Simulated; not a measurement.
# CHAlN (doublet): correlated methods under varied settings

What do other methods and options give for CHAlN (doublet) at this geometry, and how long do they take?

The runs use an electronic-structure code, Gaussian basis; the settings change from run to run.

19 further runs of the same task are left out: 9 that didn't finish, 10 set aside as unsound or not needed.

### 1 What is computed

The geometry is a PBE0/def2-TZVP stationary point (not a proven minimum).

4 atoms, charge 0, spin multiplicity 2.

Atoms are counted from 1 here; the program's logs count them from 0.

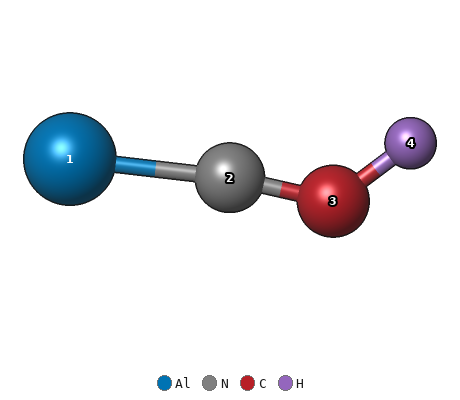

The geometry (aluminium blue, nitrogen grey, carbon red, hydrogen purple); atoms are numbered from 1 in the order of the file.

Geometry (Å):

```
Al    0.0000   -0.1140    2.1755
N     0.0001   -0.1231    0.3423
C     0.0000   -0.2593   -0.8572
H     0.0000    0.4963   -1.6606
```

### 2 BCCD(T)/6-31G*

Input file in.yaml:

```yaml
crystal:
  periodic: [false, false, false]
  atoms:
    - {symbol: Al, position_ang: [-0.000006, -0.113958, 2.175529]}
    - {symbol: N, position_ang: [0.000059, -0.123062, 0.342317]}
    - {symbol: C, position_ang: [-0.000023, -0.259290, -0.857208]}
    - {symbol: H, position_ang: [-0.000030, 0.496310, -1.660638]}
basis:
  gaussian: {orbitals: "6-31G*", fitting: {mean_field: def2-universal-jkfit}}
magnetization: {spin_polarized: true, initial_magnetization: 1}
hamiltonian: {xc: {name: r2SCAN}}
correlation: {method: bccd_t, electrons: valence}
```

Run with:

```sh
> dft run in.yaml --threads 1 --pin off --events-out ev --progress --plain --max-ram 2393MiB
```

What it wrote, cut to the lines that bear on the results:

```text
Functional definition: r2SCAN
  name "r2SCAN"
  cite "Furness, Kaplan, Ning, Perdew & Sun, J. Phys. Chem. Lett. 11, 8208 (2020) doi:10.1021/acs.jpclett.0c02405"
  cite "Furness, Kaplan, Ning, Perdew & Sun, J. Phys. Chem. Lett. 11, 9248 (2020) doi:10.1021/acs.jpclett.0c03077"
  parent r2scan
[...]
298 factors; integrals over basis functions are off by at most 8.1e-2 eV
[...]
mean field -9135.32965403 eV, -335.7171726366 hartree, gradient 5.6e-6 eV, S^2 0.757098; 5 other end points of the search recorded, 0 dependent functions left out
7 core orbitals not correlated: weight in the atoms' cores, before any rotation towards them, 1.000 or more for the frozen orbitals, at most 0.000 for the correlated occupied ones
reference -9108.43524487 eV, -334.7288213296 hartree; 7, 6 occupied and 37, 38 virtual orbitals, 298 factors
second order -9.14055713 eV of doubles, -0.29221305 eV of singles
cycle   1  -9.10593259 eV  change    3.2e-1 eV  update   1.1e-1
[...]
cycle  12  -9.58197058 eV  change    1.5e-5 eV  update   1.4e-5
perturbative correction -0.41371778 eV, -0.0152038480 hartree
Total energy: -9118.43093323 eV, -335.0961561017 hartree
```

Wall time 17 s (1 thread of AMD EPYC, shared host).

From the report: ⟨S²⟩ of the determinant 0.757 (pure doublet: 0.75); correlation -9.9957 eV; largest double amplitude 0.11.

### 3 CCSD(T) on ROHF/cc-pVDZ

Input file in.yaml:

```yaml
crystal:
  periodic: [false, false, false]
  atoms:
    - {symbol: Al, position_ang: [-0.000006, -0.113958, 2.175529]}
    - {symbol: N, position_ang: [0.000059, -0.123062, 0.342317]}
    - {symbol: C, position_ang: [-0.000023, -0.259290, -0.857208]}
    - {symbol: H, position_ang: [-0.000030, 0.496310, -1.660638]}
basis:
  gaussian: {orbitals: cc-pVDZ}
magnetization: {spin_polarized: false, initial_magnetization: 1}
correlation: {method: ccsd_t, electrons: outside_noble_gas}
accuracy: high
```

Launched as before.

What it wrote, cut to the lines that bear on the results:

```text
Functional definition: HF
  name "HF"
  cite "Fock, Z. Phys. 61, 126 (1930) doi:10.1007/BF01340294"
  parent pbe
[...]
1062 factors; integrals over basis functions are off by at most 3.5e-9 eV
[...]
mean field -9109.42185389 eV, -334.7650785427 hartree, gradient 2.0e-8 eV, S^2 0.750000; 3 other end points of the search recorded, 0 dependent functions left out
[...]
determinant -9109.42185389 eV, -334.7650785427 hartree, with singles and doubles -9118.81635692 eV, -335.1103201611 hartree
determinant -9107.69564262 eV, -334.7016414483 hartree, with singles and doubles -9117.58102109 eV, -335.0649224068 hartree
7 core orbitals not correlated: weight in the atoms' cores, before any rotation towards them, 1.000 or more for the frozen orbitals, at most 0.000 for the correlated occupied ones
reference -9109.42185389 eV, -334.7650785427 hartree; 7, 6 occupied and 37, 38 virtual orbitals, 1062 factors
second order -8.65402694 eV of doubles, -0.07499155 eV of singles
cycle   1  -9.39376313 eV  change    7.4e-4 eV  update   2.9e-3
[...]
cycle  22  -9.39577037 eV  change  -5.0e-10 eV  update   1.4e-9
perturbative correction -0.39016521 eV, -0.0143383069 hartree
Total energy: -9119.20778947 eV, -335.1247050419 hartree
```

Wall time 21 s (1 thread of AMD EPYC, shared host).

From the report: correlation -9.7859 eV; T1 0.032; largest double amplitude 0.11.

### 4 BCCD on ROHF/cc-pVDZ

in.yaml, as its differences from that of step 3:

```diff
@@ -10,3 +10,4 @@
 magnetization: {spin_polarized: false, initial_magnetization: 1}
-correlation: {method: ccsd_t, electrons: outside_noble_gas}
-accuracy: high
+correlation: {method: bccd, electrons: outside_noble_gas}
+scf: {lower_state_search: light}
+output: {forces: true}
```

The command is unchanged.

What it wrote, cut to the lines that bear on the results:

```text
Functional definition: HF
  name "HF"
  cite "Fock, Z. Phys. 61, 126 (1930) doi:10.1007/BF01340294"
  parent pbe
[...]
495 factors; integrals over basis functions are off by at most 1.2e-3 eV
[...]
mean field -9109.42178710 eV, -334.7650760880 hartree, gradient 2.5e-6 eV, S^2 0.750000; 3 other end points of the search recorded, 0 dependent functions left out
[...]
determinant -9109.42178710 eV, -334.7650760880 hartree, with singles and doubles -9118.81628446 eV, -335.1103174982 hartree
determinant -9107.69557292 eV, -334.7016388870 hartree, with singles and doubles -9117.58094560 eV, -335.0649196325 hartree
7 core orbitals not correlated: weight in the atoms' cores, before any rotation towards them, 1.000 or more for the frozen orbitals, at most 0.000 for the correlated occupied ones
reference -9109.42178710 eV, -334.7650760880 hartree; 7, 6 occupied and 37, 38 virtual orbitals, 495 factors
second order -8.65400349 eV of doubles, -0.07499132 eV of singles
cycle   1  -9.36542597 eV  change    2.9e-2 eV  update   1.8e-2
[...]
cycle  14  -9.37092553 eV  change   -2.9e-7 eV  update   8.0e-7
[...]
Total energy: -9118.79271262 eV, -335.1094512492 hartree
Atom 0 at    -0.000006    -0.113958     2.175529 Å, force     0.000009    -0.002977     0.656589 eV/Å
Atom 1 at     0.000059    -0.123062     0.342317 Å, force     0.000090     0.286338     1.415987 eV/Å
Atom 2 at    -0.000023    -0.259290    -0.857208 Å, force    -0.000110    -0.616873    -1.778991 eV/Å
Atom 3 at    -0.000030     0.496310    -1.660638 Å, force     0.000010     0.333512    -0.293585 eV/Å
Dipole moment:     0.000001     0.140025    -0.134332 e Å
```

Wall time 23 s (1 thread of AMD EPYC, shared host).

From the report: correlation -9.3709 eV; largest double amplitude 0.11.

### 5 CCSD(T) on UHF/cc-pVDZ

in.yaml, as its differences from that of step 4:

```diff
@@ -9,5 +9,4 @@
   gaussian: {orbitals: cc-pVDZ}
-magnetization: {spin_polarized: false, initial_magnetization: 1}
-correlation: {method: bccd, electrons: outside_noble_gas}
-scf: {lower_state_search: light}
-output: {forces: true}
+magnetization: {spin_polarized: true, initial_magnetization: 1}
+correlation: {method: ccsd_t, electrons: outside_noble_gas}
+accuracy: high
```

The command is unchanged.

What it wrote, cut to the lines that bear on the results:

```text
Functional definition: HF
  name "HF"
  cite "Fock, Z. Phys. 61, 126 (1930) doi:10.1007/BF01340294"
  parent pbe
[...]
1062 factors; integrals over basis functions are off by at most 3.5e-9 eV
[...]
mean field -9109.54570772 eV, -334.7696300870 hartree, gradient 2.6e-8 eV, S^2 0.774131; 11 other end points of the search recorded, 0 dependent functions left out
determinant -9109.54570772 eV, -334.7696300870 hartree, with singles and doubles -9118.82214265 eV, -335.1105327829 hartree
determinant -9108.15825628 eV, -334.7186421870 hartree, with singles and doubles -9117.55824637 eV, -335.0640854511 hartree
determinant -9106.34770652 eV, -334.6521057103 hartree, with singles and doubles -9115.76793740 eV, -334.9982928102 hartree
determinant -9106.17905773 eV, -334.6459079819 hartree, with singles and doubles -9115.85384487 eV, -335.0014498513 hartree
7 core orbitals not correlated: weight in the atoms' cores, before any rotation towards them, 1.000 or more for the frozen orbitals, at most 0.000 for the correlated occupied ones
reference -9109.54570772 eV, -334.7696300870 hartree; 7, 6 occupied and 37, 38 virtual orbitals, 1062 factors
second order -8.54695470 eV of doubles, -0.00000000 eV of singles
cycle   1  -9.27569237 eV  change    7.4e-4 eV  update   2.9e-3
[...]
cycle  23  -9.27794334 eV  change   2.9e-10 eV  update   1.3e-9
perturbative correction -0.38222547 eV, -0.0140465269 hartree
Total energy: -9119.20587653 eV, -335.1246347429 hartree
```

It took 37 s on 1 thread of AMD EPYC, shared host.

From the report: ⟨S²⟩ of the determinant 0.774 (pure doublet: 0.75); correlation -9.6602 eV; T1 0.031; largest double amplitude 0.11.

### 6 CISD/6-31++G**

in.yaml, as its differences from that of step 5:

```diff
@@ -8,5 +8,6 @@
 basis:
-  gaussian: {orbitals: cc-pVDZ}
-magnetization: {spin_polarized: true, initial_magnetization: 1}
-correlation: {method: ccsd_t, electrons: outside_noble_gas}
+  gaussian: {orbitals: "6-31++G**"}
+magnetization: {spin_polarized: false, initial_magnetization: 1}
+correlation: {active_space: {ras: {orbitals: [6, 1, 53], electrons: 13, max_holes: 2, max_particles: 2}, fixed_orbitals: true}}
 accuracy: high
+output: {forces: true}
```

The command is unchanged.

What it wrote, cut to the lines that bear on the results:

```text
Functional definition: HF
  name "HF"
  cite "Fock, Z. Phys. 61, 126 (1930) doi:10.1007/BF01340294"
  parent pbe
[...]
1227 factors; integrals over basis functions are off by at most 3.7e-9 eV
[...]
mean field -9109.09113538 eV, -334.7529248615 hartree, gradient 1.6e-8 eV, S^2 0.750000; 2 other end points of the search recorded, 0 dependent functions left out
reference -9109.09113538 eV, -334.7529248615 hartree; 14, 13 occupied and 53, 54 virtual orbitals, 1227 factors
state -9117.58837375 eV, -335.0651926118 hartree
[...]
Total energy: -9117.58837375 eV, -335.0651926118 hartree
Atom 0 at    -0.000006    -0.113958     2.175529 Å, force     0.000039    -0.008293     0.108484 eV/Å
Atom 1 at     0.000059    -0.123062     0.342317 Å, force    -0.000015     0.217579     1.033953 eV/Å
Atom 2 at    -0.000023    -0.259290    -0.857208 Å, force    -0.000044    -0.124818    -1.337096 eV/Å
Atom 3 at    -0.000030     0.496310    -1.660638 Å, force     0.000019    -0.084468     0.194659 eV/Å
Dipole moment:    -0.000003     0.165558    -0.032331 e Å
```

It took 1.7 min on 1 thread of AMD EPYC, shared host; peak memory 0.74 GiB.

From the report: 263,046 determinants.

### 7 The runs in one table

Where basis and cores are those of an earlier UCCSDT(Q)/cc-pVDZ run (-9119.2713 eV), and the state is the same kind, the miss against it is given.

| level | correlated | functions | energy (eV) | from UCCSDT(Q) (meV) | time |
| --- | --- | --- | --- | --- | --- |
| BCCD(T)/6-31G* (on r2SCAN orbitals) | valence | 51 | -9118.4309 |  | 17 s |
| CCSD(T) on ROHF/cc-pVDZ | outside noble gas | 51 | -9119.2078 | 63.6 | 21 s |
| BCCD on ROHF/cc-pVDZ | outside noble gas | 51 | -9118.7927 | 478.6 | 23 s |
| CCSD(T) on UHF/cc-pVDZ | outside noble gas | 51 | -9119.2059 | 65.5 | 37 s |
| CISD/6-31++G** | valence | 67 | -9117.5884 |  | 1.7 min |

### 8 Results

| quantity | value |
| --- | --- |
| runs | 5 |
| quickest | BCCD(T)/6-31G* (on r2SCAN orbitals), 17 s |
| slowest | CISD/6-31++G**, 1.7 min |

What this shows: Total energies in different bases, with other cores or another treatment of relativity can't be set against each other. CISD/6-31++G** took 6 times as long as BCCD(T)/6-31G* (on r2SCAN orbitals); the jobs differ in more than the method. Among the correlated runs with a miss given, it spans +64 to +479 meV.
